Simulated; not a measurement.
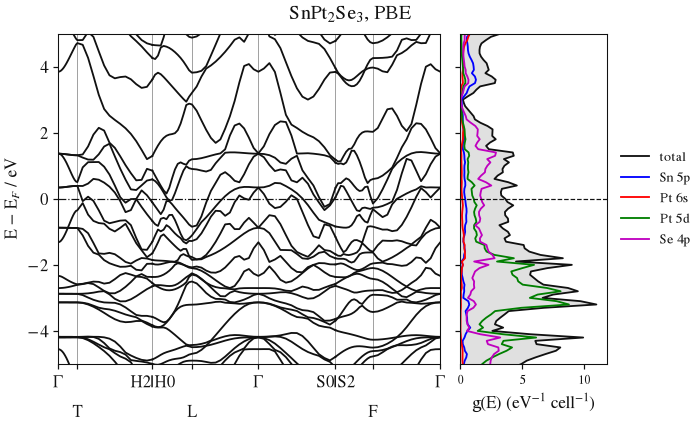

Band structure and density of states. Energies are counted from the Fermi level. The partial curves are projected on Löwdin-orthogonalised atomic shells.

This input was run:

```
crystal:
  lattice:
    - [1.8096331527, 1.0447921879, 10.8165252989]
    - [-1.8096331527, 1.0447921879, 10.8165252989]
    - [0.0, -2.0895843757, 10.8165252989]
  atoms:
    - { symbol: Sn, position: [0.5, 0.5, 0.5] }
    - { symbol: Pt, position: [0.7741483756, 0.7741483756, 0.7741483756] }
    - { symbol: Pt, position: [0.2258516244, 0.2258516244, 0.2258516244] }
    - { symbol: Se, position: [0.0, 0.0, 0.0] }
    - { symbol: Se, position: [0.3941170878, 0.3941170878, 0.3941170878] }
    - { symbol: Se, position: [0.6058829122, 0.6058829122, 0.6058829122] }
basis:
  ecutwfc: 420
kpoints:
  mp_grid: { grid: [12, 12, 12] }
  band_path:
    path:
      - [[0.0, 0.0, 0.0], [0.5, 0.5, 0.5], [0.8271133, 0.1728867, 0.5]]
      - [[0.5, -0.1728867, 0.1728867], [0.5, 0.0, 0.0], [0.0, 0.0, 0.0], [0.33644335, -0.33644335, 0.0]]
      - [[0.66355665, 0.0, 0.33644335], [0.5, 0.0, 0.5], [0.0, 0.0, 0.0]]
    npoints: 14
hamiltonian:
  xc: pbe
scf:
  occupations: { method: gaussian, width: 0.1 }
  n_extra_bands: 15
output:
  forces: true
  stress: true
  eigenvalues: true
  populations: true
  dos: { projected: true, de: 0.02, nscf_kmesh: { grid: [15, 15, 15] } }
  bader: true
  write_density: true
  write_potential: true
  elf: true
  volumetric_format: npy
```

Command:
```bash
dft run input.yaml --threads 1 --pin off --max-ram 2560MiB --backend cpu --events-out ev --progress --plain --runs-dir out
```

Does this material conduct, going by its bands?

A metal: 4 bands cross the Fermi level along this path.

Which levels at T lie nearest to the Fermi level?

At T the nearest levels lie 0.35 eV below and 0.39 eV above the Fermi level.

What is the density of states at the Fermi level?

The density of states at the Fermi level is about 3.7 per eV and cell (mean within 0.25 eV), or 0.61 per atom.

On which lines of the path do bands cross the Fermi level?

Bands cross the Fermi level on T–H2, H0–L, L–Γ, Γ–S0, S2–F and F–Γ, and not on Γ–T.

The structure is an invented one, so it need not be a known or stable phase. Spin-orbit coupling is left out, which matters for Pt.

The PBE single point behind this (6 atoms in its input) needed 7.4 min on one thread of Intel Xeon at 2.5 GHz (Skylake/Cascade Lake), with a peak memory of 1.8 GiB. The host was shared, so the time is rough. The program was a development build.
